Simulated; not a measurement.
# Run report: Mo, single-point calculation (part 1 of 2)

The run: single-point calculation of Mo (slab, 20 atoms in the cell). Method and program: DFT PBE+D3(BJ), scalar-relativistic, plane waves, PAW, no spin polarisation.

The structure derives from an entry of the Crystallography Open Database. It belongs to a series of runs on one base structure; here: the slab at its places in the relaxed adsorbed structure. Figures and captions count atoms from 1; the log counts them from 0 in places.

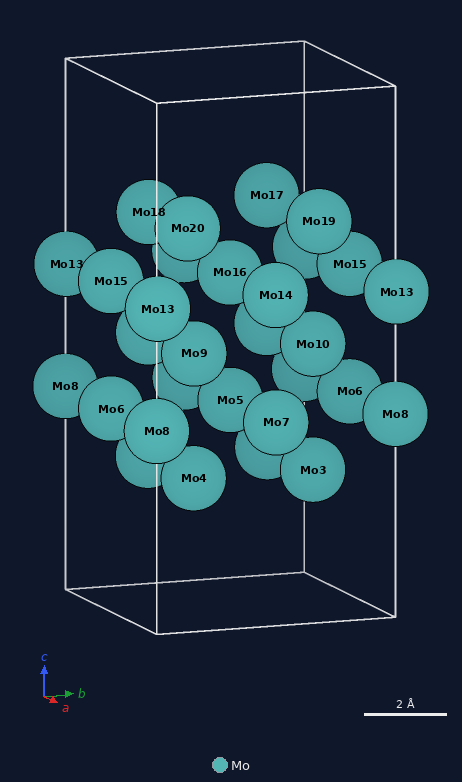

**Figure 1.** The input geometry (spheres-only view of the cell of the calculation, with the vacuum cut short, seen slightly off an axis; atoms are numbered from 1 in the order of the input). An atom can appear more than once, as a periodic image.

## The input
```yaml
crystal:
  lattice:
    - [6.2604336893, 0.0, 0.0]
    - [0.0, 6.2604336893, 0.0]
    - [0.0, 0.0, 24.2604336893]
  atoms:
    - { symbol: Mo, position: [0.25, 0.75, 0.3297550284] }
    - { symbol: Mo, position: [0.25, 0.25, 0.3297550284] }
    - { symbol: Mo, position: [0.75, 0.75, 0.3297550284] }
    - { symbol: Mo, position: [0.75, 0.25, 0.3297550284] }
    - { symbol: Mo, position: [0.5, 0.5, 0.3942678249] }
    - { symbol: Mo, position: [0.5, 0.0, 0.3942678249] }
    - { symbol: Mo, position: [0.0, 0.5, 0.3942678249] }
    - { symbol: Mo, position: [0.0, 0.0, 0.3942678249] }
    - { symbol: Mo, position: [0.7456984628, 0.2539718464, 0.4577712862] }
    - { symbol: Mo, position: [0.7505057734, 0.750461172, 0.4592597393] }
    - { symbol: Mo, position: [0.2507059419, 0.2507538028, 0.4566252873] }
    - { symbol: Mo, position: [0.2541247245, 0.74573543, 0.457735999] }
    - { symbol: Mo, position: [0.0030384168, 0.0031586894, 0.520100649] }
    - { symbol: Mo, position: [0.0003566418, 0.4977007817, 0.5252832553] }
    - { symbol: Mo, position: [0.497719865, 0.0002910927, 0.5252869815] }
    - { symbol: Mo, position: [0.498647643, 0.4985471992, 0.5252974748] }
    - { symbol: Mo, position: [0.2223657664, 0.7575836619, 0.5873982696] }
    - { symbol: Mo, position: [0.2526369715, 0.2525871201, 0.5804404481] }
    - { symbol: Mo, position: [0.7691591204, 0.7690333489, 0.5857251134] }
    - { symbol: Mo, position: [0.7573872535, 0.2222997028, 0.5874280769] }
basis:
  ecutwfc: 420
kpoints:
  mp_grid: { grid: [3, 3, 1] }
hamiltonian:
  xc: pbe
  dispersion: d3bj
scf:
  occupations: { method: gaussian, width: 0.1 }
output:
  forces: true
  eigenvalues: true
  write_density: true
  volumetric_format: npy
efield:
  axis: 3
  dipole_correction: true
  ramp_width: 0.04
```

Launch command:
```bash
dft run input.yaml --threads 4 --pin off --max-ram 10240MiB --backend cpu --events-out ev --progress --plain --runs-dir out
```

## Output
```
Engine: dft, aarch64-unknown-linux-gnu
Pseudopotentials: kind: paw
Pseudopotential: Mo, paw, valence charge 14, recommended cutoff 420 eV (normal), Mo.paw
Functional definition: PBE
  parameter kappa = 0.804
  parameter beta = 0.06672455060314922
  exchange = pbe_x(kappa = kappa, mu = beta*pi^2/3)
  correlation = pbe_c(beta = beta)
Crystal: 20 atoms, lattice volume = 950.840 Å³
Basis set: ecut = 420 eV, 18669 PW (Γ), exchange–correlation on 90×90×360 points (8 copies of the dense FFT grid, shifted against one another)
Bands: 168, of which v1, the nominal top of the filled ones, is band 140 counted from 1 (139 counted from 0)
Symmetry: 1 space group operations
Space group: P1 (ITA 1), of the structure as read, at distance tolerance 9.8e-5 Å
k-points: 5 of 9 (time reversal used)
Non-local potential: Mo, projectors of the file, l = 0: 3, l = 1: 2, l = 2: 2, l = 3: 1
PAW form: soft (Blöchl's): semilocal exchange-correlation on the pseudo side does not see the compensation charge
PAW one-centre angular grid: Mo, 590 points (default); XC on 64 Gauss nodes
Initial density: superposition of atomic densities (neutral atoms: chi_scale 0, normalization atom), corrected by the library's trained network
Initial wavefunctions: pseudopotential atomic-orbital guess
Functional: x = pbe(κ = 0.804, μ = 0.2195149727645171), c = pbe(β = 0.06672455060314922)
SCF iter   1: F=—  HF=-99113.703114 eV  |F-HF|=—  |Δ(HF+E_count)|=         —  Δρ=8.04e-3  dr2=2.52e0  ethr=1.77e-3  p=0.019 e·Å  D=3.57e-3 V/Å  ΔV_dip=-0.09 eV  dr2_dipole=1.30e-1  V_vac-E_F(+/−)=3.90/3.99 eV  ⟨swp⟩=9.8  Hψ=4264  notcnv=0
efield: sawtooth ramp at fractional position 0.9386 (placed from the atoms, in the widest stretch of the axis that holds none; the zero of the levels goes with the place), width 0.0400; the density the first Hamiltonian is built on has a dipole p = 0.019 e·Å; the dipole correction subtracts the counter field D = 3.57e-3 V/Å, which shifts the + side's vacuum level by -0.09 eV against the − side's; the planar-averaged density in the ramp window peaks in size at 6.7e-6 e/Å³
preconditioner: auto → LDOS  [metal: Δε(μ)=0.061 eV  Ē_g=3.597 eV  σ=0.100 eV  W_gap=0.32  n_scr=156 (ndim 8)  ℏωp=13.2 eV  f_vac=0.588  D(μ)=25.94/eV (n_scr^D=156)  β→1.0]
SCF iter   2: F=—  HF=-99113.572529 eV  |F-HF|=—  |Δ(HF+E_count)|=   1.31e-1  Δρ=3.79e-3  dr2=2.70e-1  ethr=9.01e-4  p=0.004 e·Å  D=7.36e-4 V/Å  ΔV_dip=-0.02 eV  dr2_dipole=6.97e-3  V_vac-E_F(+/−)=3.92/3.93 eV  ⟨swp⟩=2.0  Hψ=1141  notcnv=0  defer=74
SCF iter   3: F=—  HF=-99113.551719 eV  |F-HF|=—  |Δ(HF+E_count)|=   2.08e-2  Δρ=1.44e-3  dr2=5.12e-2  ethr=9.65e-5  p=0.006 e·Å  D=1.07e-3 V/Å  ΔV_dip=-0.03 eV  dr2_dipole=4.16e-3  V_vac-E_F(+/−)=3.94/3.96 eV  ⟨swp⟩=2.0  Hψ=1093  notcnv=0  defer=74
SCF iter   4: F=—  HF=-99113.548497 eV  |F-HF|=—  |Δ(HF+E_count)|=   3.22e-3  Δρ=4.06e-4  dr2=5.56e-3  ethr=1.83e-5  p=0.005 e·Å  D=9.39e-4 V/Å  ΔV_dip=-0.02 eV  dr2_dipole=3.19e-4  V_vac-E_F(+/−)=3.95/3.97 eV  ⟨swp⟩=2.0  Hψ=1056  notcnv=0  defer=74
SCF iter   5: F=—  HF=-99113.548071 eV  |F-HF|=—  |Δ(HF+E_count)|=   4.26e-4  Δρ=1.13e-4  dr2=4.61e-4  ethr=1.99e-6  p=0.005 e·Å  D=8.83e-4 V/Å  ΔV_dip=-0.02 eV  dr2_dipole=7.39e-5  V_vac-E_F(+/−)=3.95/3.98 eV  ⟨swp⟩=2.0  Hψ=1070  notcnv=0  defer=74
SCF iter   6: F=—  HF=-99113.548069 eV  |F-HF|=—  |Δ(HF+E_count)|=   1.56e-6  Δρ=3.86e-5  dr2=4.36e-5  ethr=1.65e-7  p=0.005 e·Å  D=9.02e-4 V/Å  ΔV_dip=-0.02 eV  dr2_dipole=2.56e-6  V_vac-E_F(+/−)=3.96/3.98 eV  ⟨swp⟩=2.0  Hψ=1050  notcnv=0  defer=74
SCF iter   7: F=—  HF=-99113.548442 eV  |F-HF|=—  |Δ(HF+E_count)|=   3.72e-4  Δρ=1.37e-5  dr2=8.96e-6  ethr=1.56e-8  p=0.005 e·Å  D=9.08e-4 V/Å  ΔV_dip=-0.02 eV  dr2_dipole=9.09e-9  V_vac-E_F(+/−)=3.96/3.99 eV  ⟨swp⟩=2.2  Hψ=1139  notcnv=0  defer=40
SCF iter   8: F=—  HF=-99113.548443 eV  |F-HF|=—  |Δ(HF+E_count)|=   1.28e-6  Δρ=5.53e-6  dr2=9.38e-7  ethr=3.20e-9  p=0.005 e·Å  D=9.18e-4 V/Å  ΔV_dip=-0.02 eV  dr2_dipole=8.62e-8  V_vac-E_F(+/−)=3.97/3.99 eV  ⟨swp⟩=2.2  Hψ=1072  notcnv=0  defer=40
SCF iter   9: F=—  HF=-99113.548443 eV  |F-HF|=—  |Δ(HF+E_count)|=   3.54e-7  Δρ=2.57e-6  dr2=2.41e-7  ethr=3.35e-10  p=0.005 e·Å  D=9.17e-4 V/Å  ΔV_dip=-0.02 eV  dr2_dipole=3.28e-8  V_vac-E_F(+/−)=3.97/3.99 eV  ⟨swp⟩=3.6  Hψ=1606  notcnv=0  defer=40
SCF iter  10: F=-99113.548443 eV  HF=-99113.548443 eV  |F-HF|=3.22e-8  |Δ(HF+E_count)|=   3.44e-8  Δρ=1.04e-6  dr2=2.08e-8  ethr=3.57e-11  p=0.005 e·Å  D=9.15e-4 V/Å  ΔV_dip=-0.02 eV  dr2_dipole=8.42e-10  V_vac-E_F(+/−)=3.97/3.99 eV  ⟨swp⟩=16.0  Hψ=3795  notcnv=0
SCF 1 converged in 10 iterations: F = -99113.548443 eV  dr2 = 2.08e-8
  greatest PAW one-centre occupation: 0.998 electrons in one spin orbital (limit 2), on the Mo atom at site 17 (counted from 0), in its partial waves of l = 0
```

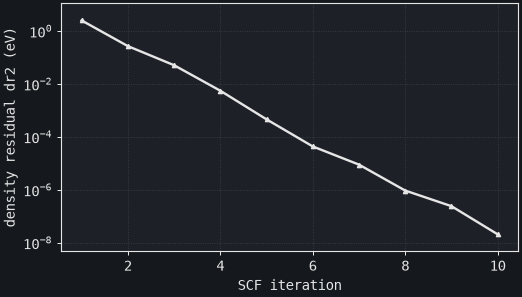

**Figure 2.** Convergence of the self-consistent field: density residual dr2 against the SCF iteration. The residual falls at every step.

```
SCF converged after 10 iterations
Free energy (F): -99113.548443 eV
Harris-Foulkes:  -99113.548443 eV  (|F-HF|=3.22e-8)
Internal energy: -99113.413191 eV  (E = F + TS)
E sigma→0 (E₀):  -99113.480817 eV
Entropy (-TS):   -0.135253 eV (-6.763 meV/atom)
Fermi energy:    4.344548 eV
Dipole field:    D = 0.000933 V/Å  (p = 0.004901 e·Å, saw-weighted, corrected)
Work function:   Φ+ = 3.9684 eV   Φ− = 3.9910 eV
Levels:          The Fermi level and band energies are counted from a zero that moves with the ramp; work functions are not
--- Per-component energies (eV) ---
  E_band       = -5729.269768
  E_kinetic    = 8799.282401
  E_local      = -355753.055794  (includes V_loc(G=0)·N_el)
  E_nonlocal   = 2873.379794
  E_hartree    = 172894.868626
  E_xc         = -3650.269302
  E_vxc        = -4553.478803  (∫ρ·V_xc dr)
  E_paw        = -64029.653735  (= ΣΔE_a)
  E_vpaw       = -2885.181993  (= ΣTr[D̂ρ^β])
  E_aug_tail   = 0.000869  (compensation charges beyond the density's cutoff)
  E_efield     = 0.000002  (sawtooth field / dipole correction)
  E_vefield    = 0.002345  (∫n·V_field dr)
  E_ewald      = 139762.132110
  E_disp       = -10.098161  (pairwise vdW)
  E_smearing   = -0.135253  (= −TS)
  E_closure    = 0.000000  (closes the sum)
  Σ components = -99113.548443   (vs F -99113.548443, Δ=0.00e0)
--- Forces (eV/Å), atoms counted from 1 ---
  atom   1  Mo    -0.00655159     0.02946386     0.99329820
  atom   2  Mo    -0.00174403    -0.00120568     0.97696563
  atom   3  Mo    -0.00433213    -0.00392180     1.02815161
  atom   4  Mo     0.02993002    -0.00740494     0.99579852
  atom   5  Mo     0.09023790     0.08761439    -1.02434620
  atom   6  Mo     0.01643512    -0.08479190    -1.04222913
  atom   7  Mo    -0.08572914     0.01411939    -1.04122911
  atom   8  Mo    -0.00414131    -0.00322860    -1.35965079
  atom   9  Mo     0.18135628    -0.22087844     0.24079530
  atom  10  Mo    -0.00610187    -0.00664245    -0.09420358
  atom  11  Mo    -0.01653892    -0.02002347     0.23259432
  atom  12  Mo    -0.23358418     0.17926311     0.25291968
  atom  13  Mo    -0.21841457    -0.23121281     1.28218718
  atom  14  Mo    -0.03477539     0.24588308     0.18373711
  atom  15  Mo     0.24187353    -0.03551249     0.18329582
  atom  16  Mo     0.19013390     0.19495075     0.58617806
  atom  17  Mo    -0.47659084    -0.08809552    -1.10332359
  atom  18  Mo     0.13034426     0.12963157     0.32202579
  atom  19  Mo     0.29959334     0.29672092    -0.50780627
  atom  20  Mo    -0.09140095    -0.47472935    -1.10522283
  max |Σ_I F_I| component: 6.43e-5 eV/Å
--- Band table (eV; the first three rows and the last of 5) ---
  k-point 0: bands = ["-56.9079", "-56.7708", "-56.7580", "-56.7411", "-56.6982", "-56.6053", "-56.6004", "-56.5977", "-56.5930", "-56.5841", "-56.5705", "-56.5570", "-56.4841", "-56.4835", "-56.4584", "-56.4458", "-56.4282", "-56.4151", "-56.3927", "-56.3484", "-31.5686", "-31.5560", "-31.5130", "-31.5001", "-31.4885", "-31.4670", "-31.1992", "-31.1985", "-31.1936", "-31.1517", "-31.1483", "-31.0903", "-31.0768", "-31.0591", "-31.0418", "-30.9613", "-30.9164", "-30.8332", "-30.8198", "-30.8163",
      "-30.8093", "-30.8002", "-30.7726", "-30.7580", "-30.7466", "-30.7229", "-30.7032", "-30.6527", "-30.6475", "-30.6183", "-30.6142", "-30.5877", "-30.5786", "-30.5685", "-30.5666", "-30.5602", "-30.5149", "-30.5059", "-30.4664", "-30.3931", "-30.3870", "-30.3765", "-30.3360", "-30.3337", "-30.3319", "-30.3166", "-30.3041", "-30.2571", "-30.2564", "-30.2223", "-30.2220", "-30.2024", "-30.2019", "-30.1837", "-30.1578", "-30.1467", "-30.1268", "-30.1236", "-30.0680", "-30.0523",
      "-2.2511", "-0.8815", "-0.7058", "-0.6562", "-0.6497", "-0.6100", "-0.5901", "-0.5860", "-0.4418", "-0.3606", "0.2019", "0.2668", "0.3290", "0.6693", "0.7542", "0.8612", "0.8848", "0.9327", "0.9593", "0.9594", "1.2843", "1.2953", "1.2983", "1.3216", "1.3244", "1.3603", "1.3726", "1.4671", "1.5055", "1.8827", "1.9001", "2.0505", "2.0686", "2.1162", "2.1329", "2.2755", "2.2787", "2.5225", "2.5659", "2.7629",
      "2.9040", "3.0241", "3.0279", "3.2908", "3.2986", "3.3489", "3.4089", "3.4432", "3.5031", "3.5098", "3.6782", "3.7176", "3.9303", "4.0444", "4.1255", "4.1623", "4.2070", "4.2073", "4.2182", "4.2403", "4.2682", "4.2821", "4.4340", "4.5398", "4.9224", "4.9506", "5.3547", "5.3781", "5.4222", "5.4738", "5.5504", "5.5731", "5.6027", "5.6904", "5.7483", "5.7912", "5.8325", "5.8849", "6.0536", "6.0822",
      "6.1959", "6.2067", "6.2409", "6.2509", "6.3489", "6.4162", "6.4373", "6.7031"]
```

Run time: the PBE+D3(BJ) single point behind this (20 atoms in its input) took 28 s of wall time on 4 threads of Arm Neoverse V2, with a peak memory of 2.9 GiB. The host was shared, and the program was a development build.
